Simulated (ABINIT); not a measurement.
## CsPbCl3 (Pm-3m): G0W0 with and without spin-orbit coupling

Wanted: the effect of spin-orbit coupling on the quasiparticle gap of CsPbCl3 (Pm-3m).

Method: PBE and many-body steps on it, plane waves, in ABINIT 10.8.3.

**1. Starting point**

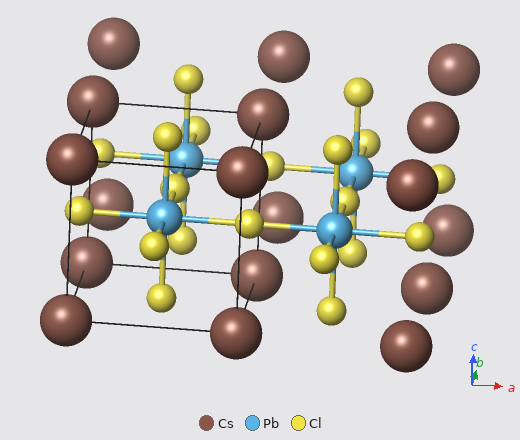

The cell as given, slightly off an axis (caesium brown, lead blue, chlorine yellow). 2×2×1 cells are drawn. Some periodic images of atoms are drawn too.

The cell and positions come from the Crystallography Open Database and are kept as given unless a step says otherwise. Spin-orbit coupling is left out unless a step names it.

**2. Empty states on the mesh, 2×2×2 mesh, 202 bands**

This step: ABINIT 10.8.3; DFT, PBE, plane waves, norm-conserving pseudopotentials.

The sums over transitions need many empty states on a uniform mesh; this step solves for them.

Input file run.abi:

```
acell 3*1.0 Angstrom
rprim 
  5.605000000000 0.000000000000 0.000000000000
  0.000000000000 5.605000000000 0.000000000000
  0.000000000000 0.000000000000 5.605000000000
ntypat 3
znucl 55 82 17
natom 5
typat 1 2 3 3 3
xred 
  0.000000000000 0.000000000000 0.000000000000
  0.500000000000 0.500000000000 0.500000000000
  0.500000000000 0.500000000000 0.000000000000
  0.000000000000 0.500000000000 0.500000000000
  0.500000000000 0.000000000000 0.500000000000
pp_dirpath "pseudos"
pseudos "Cs.upf, Pb.upf, Cl.upf"
ecut 32
ngkpt 2 2 2
nshiftk 1
shiftk 0 0 0
kptopt 1
chksymbreak 0
iscf -2
irdden 1
istwfk *1
nband 202
nbdbuf 18
tolwfr 1e-09
nstep 60
prtvol 0
indata_prefix "in"
outdata_prefix "out"
tmpdata_prefix "tmp"
```

Run with:

```
OMP_NUM_THREADS=1 mpirun -n 4 abinit run.abi > log
```

Numbers of over 12 decimals in the logs are rounded to 6 here.

Log:

```text
.Version 10.8.3 of ABINIT. v10.8.2 released Aug 2026.

 Symmetries : space group Pm -3 m (#221); Bravais cP (primitive cubic)
[... echo of the input left out ...]
== DATASET  1 ==================================================================
-   mpi_nproc: 4, omp_nthreads: 1 (-1 if OMP is not activated)

--- !DatasetInfo
iteration_state: {dtset: 1, }
dimensions: {natom: 5, nkpt: 4, mband: 202, nsppol: 1, nspinor: 1, nspden: 1, mpw: 10280, }
cutoff_energies: {ecut:  32.0, pawecutdg:  -1.0, }
[...]
1.82368    1.82368    1.82368    1.83763    1.86660    1.91410    1.91411    1.91414
   1.91511    1.91511    1.91513    1.92959    1.92963    1.94325    1.94346    1.94672
   1.94690    1.94851
 prteigrs : prtvol=0 or 1, do not print more k-points.

== END DATASET(S) ==============================================================
================================================================================

 -outvars: echo values of variables after computation  --------
            nband         202
             nkpt           4
          spgroup         221
 [... the other variables as echoed above ...]

 Calculation completed.
```

It took 1.8 min on 4 MPI ranks of Arm Neoverse V1, shared host; peak memory 0.53 GiB; 7.3 min of CPU time.

This step gave:

| Quantity | Value |
| --- | --- |
| gap | 1.932 eV |
| k of the valence top | 0.5, 0.5, 0.5 |
| k of the conduction bottom | 0.5, 0.5, 0.5 |
| least direct gap | 1.932 eV |
| k points computed | 4 |
| lowest point of the top converged band, above the valence top | 46.75 eV |

On this mesh the gap is 1.932 eV.

The density comes from a self-consistent run that is not shown.

**3. Screening, 2×2×2 mesh, 184 bands, screening to 119.7 eV**

The RPA dielectric matrix is built and inverted for each q.

This step: RPA screening on PBE, plane waves, norm-conserving pseudopotentials.

Changes to run.abi since step 2:

```diff
@@ -23,10 +23,11 @@
 chksymbreak 0
-iscf -2
-irdden 1
 istwfk *1
-nband 202
-nbdbuf 18
-tolwfr 1e-09
-nstep 60
-prtvol 0
+occopt 1
+irdwfk 1
+optdriver 3
+nband 184
+ecuteps 4.4
+inclvkb 0
+awtr 1
+symchi 1
 indata_prefix "in"
```

Log:

```text
.Version 10.8.3 of ABINIT. v10.8.2 released Aug 2026.

 Symmetries : space group Pm -3 m (#221); Bravais cP (primitive cubic)
[... echo of the input left out ...]
== DATASET  1 ==================================================================
-   mpi_nproc: 4, omp_nthreads: 1 (-1 if OMP is not activated)

--- !DatasetInfo
iteration_state: {dtset: 1, }
dimensions: {natom: 5, nkpt: 4, mband: 184, nsppol: 1, nspinor: 1, nspden: 1, mpw: 10280, }
cutoff_energies: {ecut:  32.0, pawecutdg:  -1.0, }
electrons: {nelect:   5.20000000E+01, charge:   0.00000000E+00, occopt:   1.00000000E+00, tsmear:   1.00000000E-02, }

 SCREENING: Calculation of the susceptibility and dielectric matrices

 Based on a program developped by R.W. Godby, V. Olevano, G. Onida, and L. Reining.
 Incorporated in ABINIT by V. Olevano, G.-M. Rignanese, and M. Torrent.
.Using double precision arithmetic ; gwpc =  8

[... cell and pseudopotentials left out ...]
--------------------------------------------------------------------------------

 ==== K-mesh for the wavefunctions ====
 Number of points in the irreducible wedge :     4
[... list of points left out ...]
 Together with 48 symmetry operations and time-reversal symmetry
 yields     8 points in the full Brillouin Zone.

 ==== Q-mesh for the screening function ====
 Number of points in the irreducible wedge :     4
[... list of points left out ...]
 Together with 48 symmetry operations and time-reversal symmetry
 yields     8 points in the full Brillouin Zone.

 setmesh: FFT mesh size selected  =    40x   40x   40
          total number of points  =        64000

 vcoul_init : cutoff-mode = AUXILIARY_FUNCTION
 q-points for optical limit:   1
     1)      0.000010    0.000020    0.000030

- screening: taking advantage of time-reversal symmetry
- Maximum band index for partially occupied states nbvw = 26
- Remaining bands to be divided among processors   nbcw = 158
- Number of bands treated by each node ~39

 Number of electrons calculated from density =   52.0000; Expected =   52.0000
 average of density, n =  0.043760
 r_s =    1.7604
 omega_plasma =   20.1788 [eV]

 calculating chi0 at frequencies [eV] :
  1    0.000000E+00    0.000000E+00
  2    0.000000E+00    2.017881E+01

--------------------------------------------------------------------------------
  q-point number  1        q = ( 0.000000, 0.000000, 0.000000) [r.l.u.]
--------------------------------------------------------------------------------
[... chi0 elements left out ...]
 For q-point:  0.000010 0.000020 0.000030
  dielectric constant =   7.4008
  dielectric constant without local fields =   8.4619

  Average fulfillment of the sum rule on Im[epsilon] for q-point    1 :     65.43  [%]
[... wings left out ...]
  q-point number  2        q = ( 0.500000, 0.000000, 0.000000) [r.l.u.]
--------------------------------------------------------------------------------
[... chi0 elements left out ...]
  Average fulfillment of the sum rule on Im[epsilon] for q-point    2 :     71.85  [%]

 [... 2 further q-points ...]
```

Run time: 32 s. Hardware: 4 MPI ranks; peak memory 1.6 GiB; 2.1 min of CPU time.

Numbers from this step:

| Property | Result |
| --- | --- |
| ε∞ with local fields, on this mesh, along the program's q direction | 7.401 |
| the same without local fields | 8.462 |
| plasma frequency | 20.18 eV |
| plane waves in the screening matrix | 515 |

Local fields lower ε∞ by 13 %. On a Γ-centred mesh this coarse the value itself is usually too large, while a short band sum pulls it down.

**4. Scalar-relativistic**

The self-energy is evaluated for the states that the input lists, and the levels follow from it, in one-shot runs by the linearised quasiparticle equation.

This step: G0W0 on PBE, plane waves, norm-conserving pseudopotentials.

Changes to run.abi since step 3:

```diff
@@ -26,8 +26,17 @@
 irdwfk 1
-optdriver 3
+optdriver 4
 nband 184
+gwcalctyp 0
+ecutsigx 32
+symsigma 1
+nkptgw 2
+kptgw 
+  0.5000000000 0.5000000000 0.5000000000
+  0.0000000000 0.0000000000 0.0000000000
+bdgw 
+  23 29
+  24 29
 ecuteps 4.4
-inclvkb 0
-awtr 1
-symchi 1
+irdscr 1
+ppmodel 1
 indata_prefix "in"
```

Log:

```text
.Version 10.8.3 of ABINIT. v10.8.2 released Aug 2026.

 Symmetries : space group Pm -3 m (#221); Bravais cP (primitive cubic)
[... echo of the input left out ...]
== DATASET  1 ==================================================================
-   mpi_nproc: 4, omp_nthreads: 1 (-1 if OMP is not activated)

--- !DatasetInfo
iteration_state: {dtset: 1, }
dimensions: {natom: 5, nkpt: 4, mband: 184, nsppol: 1, nspinor: 1, nspden: 1, mpw: 10280, }
cutoff_energies: {ecut:  32.0, pawecutdg:  -1.0, }
electrons: {nelect:   5.20000000E+01, charge:   0.00000000E+00, occopt:   1.00000000E+00, tsmear:   1.00000000E-02, }

 SIGMA: Calculation of the GW corrections

 Based on a program developped by R.W. Godby, V. Olevano, G. Onida, and L. Reining.
 Incorporated in ABINIT by V. Olevano, G.-M. Rignanese, and M. Torrent.
.Using double precision arithmetic ; gwpc =  8

[... cell and pseudopotentials left out ...]
--------------------------------------------------------------------------------

 ==== K-mesh for the wavefunctions ====
 Number of points in the irreducible wedge :     4
[... list of points left out ...]
 Together with 48 symmetry operations and time-reversal symmetry
 yields     8 points in the full Brillouin Zone.

 ==== Q-mesh for screening function ====
 Number of points in the irreducible wedge :     4
[... list of points left out ...]
 Together with 48 symmetry operations and time-reversal symmetry
 yields     8 points in the full Brillouin Zone.

 vcoul_init : cutoff-mode = AUXILIARY_FUNCTION
 q-points for optical limit:   1
     1)      0.000010    0.000020    0.000030
 setmesh: FFT mesh size selected  =    54x   54x   54
          total number of points  =       157464

 Number of electrons calculated from density =   52.0000; Expected =   52.0000
 average of density, n =  0.043760
 r_s =    1.7604
 omega_plasma =   20.1788 [eV]

 === KS Band Gaps ===
  >>>> For spin  1
   Minimum direct gap =   1.9318 [eV], located at k-point      :   0.5000  0.5000  0.5000
   Fundamental gap    =   1.9318 [eV], Top of valence bands at :   0.5000  0.5000  0.5000
                                       Bottom of conduction at :   0.5000  0.5000  0.5000
 SIGMA fundamental parameters:
 PLASMON POLE MODEL  1
 number of plane-waves for SigmaX                10251
 number of plane-waves for SigmaC and W            515
 number of plane-waves for wavefunctions         10251
 number of bands                                   184
 number of independent spin polarizations            1
 number of spinorial components                      1
 number of k-points in IBZ                           4
 number of q-points in IBZ                           4
 number of symmetry operations                      48
 number of k-points in BZ                            8
 number of q-points in BZ                            8
 number of frequencies for dSigma/dE                 9
 frequency step for dSigma/dE [eV]                0.25
 number of omega for Sigma on real axis              0
 max omega for Sigma on real axis  [eV]           0.00
 zcut for avoiding poles [eV]                     0.10

 EPSILON^-1 parameters (SCR file):
 dimension of the eps^-1 matrix on file            515
 dimension of the eps^-1 matrix used               515
 number of plane-waves for wavefunctions         10251
 number of bands                                   184
 number of q-points in IBZ                           4
 number of frequencies                               2
 number of real frequencies                          1
 number of imag frequencies                          1

 matrix elements of self-energy operator (all in [eV])

 Perturbative Calculation

--- !SelfEnergy_ee
iteration_state: {dtset: 1, }
kpoint     : [   0.500,    0.500,    0.500, ]
spin       : 1
KS_gap     :    1.932
QP_gap     :    3.182
Delta_QP_KS:    1.250
data: !SigmaeeData |
     Band     E0 <VxcDFT>   SigX SigC(E0)      Z dSigC/dE  Sig(E)    E-E0       E
       23   0.573 -14.257 -18.504   3.045   0.775  -0.290 -15.188  -0.932  -0.359
       24   0.573 -14.257 -18.504   3.045   0.775  -0.290 -15.188  -0.932  -0.359
       25   0.573 -14.257 -18.504   3.045   0.775  -0.290 -15.188  -0.932  -0.359
       26   2.787 -15.725 -17.975   1.730   0.796  -0.256 -16.139  -0.414   2.373
       27   4.719 -10.379  -6.296  -3.069   0.824  -0.213  -9.543   0.836   5.555
       28   4.719 -10.379  -6.296  -3.069   0.824  -0.213  -9.543   0.836   5.555
[...]
--- !SelfEnergy_ee
iteration_state: {dtset: 1, }
kpoint     : [   0.000,    0.000,    0.000, ]
spin       : 1
KS_gap     :    5.879
QP_gap     :    7.120
Delta_QP_KS:    1.241
data: !SigmaeeData |
     Band     E0 <VxcDFT>   SigX SigC(E0)      Z dSigC/dE  Sig(E)    E-E0       E
[...]
27   6.131  -6.348  -2.686  -3.295   0.845  -0.183  -6.038   0.310   6.441
       28   7.070  -6.633  -2.878  -3.180   0.846  -0.182  -6.147   0.486   7.556
       29   7.070  -6.633  -2.878  -3.180   0.846  -0.182  -6.147   0.486   7.556

== END DATASET(S) ==============================================================
================================================================================

 -outvars: echo values of variables after computation  --------
           etotal      0.0000000000E+00
            nband         184
             nkpt           4
          spgroup         221
 [... the other variables as echoed above ...]

 Calculation completed.
```

Elapsed: 35 s, on 4 MPI ranks; peak memory 1.7 GiB; 2.3 min of CPU time.

This step gave:

```yaml
g0w0_gap_on_the_points_computed: 3.182 eV
starting_gap_on_the_mesh: 1.932 eV
k_of_the_valence_top: 0.5, 0.5, 0.5
k_of_the_conduction_bottom: 0.5, 0.5, 0.5
z_at_the_valence_top: 0.796
z_at_the_conduction_bottom: 0.824
least_direct_g0w0_gap_on_the_computed_points: 3.182 eV
```

The gap on the mesh goes from 1.93 eV to 3.18 eV, a correction of +1.25 eV.

**5. Empty states on the mesh, 2×2×2 mesh, 404 bands**

This step: DFT, PBE with spin-orbit coupling, plane waves, norm-conserving pseudopotentials.

Changes to run.abi since step 4:

```diff
@@ -18,2 +18,3 @@
 ecut 32
+nspinor 2
 ngkpt 2 2 2
@@ -23,20 +24,10 @@
 chksymbreak 0
+iscf -2
+irdden 1
 istwfk *1
-occopt 1
-irdwfk 1
-optdriver 4
-nband 184
-gwcalctyp 0
-ecutsigx 32
-symsigma 1
-nkptgw 2
-kptgw 
-  0.5000000000 0.5000000000 0.5000000000
-  0.0000000000 0.0000000000 0.0000000000
-bdgw 
-  23 29
-  24 29
-ecuteps 4.4
-irdscr 1
-ppmodel 1
+nband 404
+nbdbuf 36
+tolwfr 1e-09
+nstep 60
+prtvol 0
 indata_prefix "in"
```

Log:

```text
.Version 10.8.3 of ABINIT. v10.8.2 released Aug 2026.

 Symmetries : space group Pm -3 m (#221); Bravais cP (primitive cubic)
[... echo of the input left out ...]
== DATASET  1 ==================================================================
-   mpi_nproc: 4, omp_nthreads: 1 (-1 if OMP is not activated)

--- !DatasetInfo
iteration_state: {dtset: 1, }
dimensions: {natom: 5, nkpt: 4, mband: 404, nsppol: 1, nspinor: 2, nspden: 1, mpw: 10280, }
cutoff_energies: {ecut:  32.0, pawecutdg:  -1.0, }
[...]
1.91502    1.91503    1.91503    1.91506    1.91560    1.91560    1.92978    1.92980
   1.92982    1.93007    1.94103    1.94139    1.94321    1.94340    1.94379    1.94411
   1.94426    1.94448    1.94805    1.95826
 prteigrs : prtvol=0 or 1, do not print more k-points.

== END DATASET(S) ==============================================================
================================================================================

 -outvars: echo values of variables after computation  --------
            nband         404
             nkpt           4
          spgroup         221
 [... the other variables as echoed above ...]

 Calculation completed.
```

Wall time 15 min (4 MPI ranks); peak memory 1.1 GiB.

Numbers from this step:

```yaml
gap: 0.6966 eV
k_of_the_valence_top: 0.5, 0.5, 0.5
k_of_the_conduction_bottom: 0.5, 0.5, 0.5
least_direct_gap: 0.6966 eV
k_points_computed: 4
lowest_point_of_the_top_converged_band_above_the_valence_top: 46.63 eV
```

On this mesh the gap is 0.697 eV.

The density comes from a self-consistent run that is not shown, made with spin-orbit coupling and fully relativistic files.

**6. Screening, 2×2×2 mesh, 368 bands, screening to 119.7 eV**

This step: RPA screening on PBE with spin-orbit coupling, plane waves, norm-conserving pseudopotentials.

Changes to run.abi since step 5:

```diff
@@ -24,10 +24,11 @@
 chksymbreak 0
-iscf -2
-irdden 1
 istwfk *1
-nband 404
-nbdbuf 36
-tolwfr 1e-09
-nstep 60
-prtvol 0
+occopt 1
+irdwfk 1
+optdriver 3
+nband 368
+ecuteps 4.4
+inclvkb 0
+awtr 1
+symchi 1
 indata_prefix "in"
```

Log:

```text
.Version 10.8.3 of ABINIT. v10.8.2 released Aug 2026.

 Symmetries : space group Pm -3 m (#221); Bravais cP (primitive cubic)
[... echo of the input left out ...]
== DATASET  1 ==================================================================
-   mpi_nproc: 4, omp_nthreads: 1 (-1 if OMP is not activated)

--- !DatasetInfo
iteration_state: {dtset: 1, }
dimensions: {natom: 5, nkpt: 4, mband: 368, nsppol: 1, nspinor: 2, nspden: 1, mpw: 10280, }
cutoff_energies: {ecut:  32.0, pawecutdg:  -1.0, }
electrons: {nelect:   5.20000000E+01, charge:   0.00000000E+00, occopt:   1.00000000E+00, tsmear:   1.00000000E-02, }

 SCREENING: Calculation of the susceptibility and dielectric matrices

 Based on a program developped by R.W. Godby, V. Olevano, G. Onida, and L. Reining.
 Incorporated in ABINIT by V. Olevano, G.-M. Rignanese, and M. Torrent.
.Using double precision arithmetic ; gwpc =  8

[... cell and pseudopotentials left out ...]
--------------------------------------------------------------------------------

 ==== K-mesh for the wavefunctions ====
 Number of points in the irreducible wedge :     4
[... list of points left out ...]
 Together with 48 symmetry operations and time-reversal symmetry
 yields     8 points in the full Brillouin Zone.

 ==== Q-mesh for the screening function ====
 Number of points in the irreducible wedge :     4
[... list of points left out ...]
 Together with 48 symmetry operations and time-reversal symmetry
 yields     8 points in the full Brillouin Zone.

 setmesh: FFT mesh size selected  =    40x   40x   40
          total number of points  =        64000

 vcoul_init : cutoff-mode = AUXILIARY_FUNCTION
 q-points for optical limit:   1
     1)      0.000010    0.000020    0.000030

- screening: taking advantage of time-reversal symmetry
- Maximum band index for partially occupied states nbvw = 52
- Remaining bands to be divided among processors   nbcw = 316
- Number of bands treated by each node ~79

 Number of electrons calculated from density =   52.0000; Expected =   52.0000
 average of density, n =  0.043760
 r_s =    1.7604
 omega_plasma =   20.1788 [eV]

 calculating chi0 at frequencies [eV] :
  1    0.000000E+00    0.000000E+00
  2    0.000000E+00    2.017881E+01

--------------------------------------------------------------------------------
  q-point number  1        q = ( 0.000000, 0.000000, 0.000000) [r.l.u.]
--------------------------------------------------------------------------------
[... chi0 elements left out ...]
 For q-point:  0.000010 0.000020 0.000030
  dielectric constant =  23.8491
  dielectric constant without local fields =  26.5035

  Average fulfillment of the sum rule on Im[epsilon] for q-point    1 :     66.16  [%]
[... wings left out ...]
  q-point number  2        q = ( 0.500000, 0.000000, 0.000000) [r.l.u.]
--------------------------------------------------------------------------------
[... chi0 elements left out ...]
  Average fulfillment of the sum rule on Im[epsilon] for q-point    2 :     73.19  [%]

 [... 2 further q-points ...]
```

It took 4.1 min on 4 MPI ranks; peak memory 5.2 GiB; 16 min of CPU time.

This step gave:

| Property | Result |
| --- | --- |
| ε∞ with local fields, on this mesh, along the program's q direction | 23.85 |
| the same without local fields | 26.50 |
| plasma frequency | 20.18 eV |
| plane waves in the screening matrix | 515 |

(Part 1 of 2 ends here.)

[Paths, hosts, dates, memory and timing lines, banners, echoed tables and standing remarks are left out of the program output.]

[Logs are printed without paths, hosts, clocks, repeated set-up lines and the standing remarks that a program may print on its own settings, such as how far it seeks lower states.]

[Runs of the session that timed out or met a known fault of the program may be left out.]

[Hosts, paths, dates, database ids (printed as entryN), source tags and the programs' standing remarks are cut or masked in the printed files.]

[G0W0 gaps are taken among the corrected bands and points alone; a level outside them can change the order at an edge.]

[Where the unnamed code stands beside ABINIT at settings called matched, ABINIT's density can come from a denser mesh and the files from another edition; pairs whose starting gaps differed by over 0.03 eV were left out, so agreement reads better than it is.]
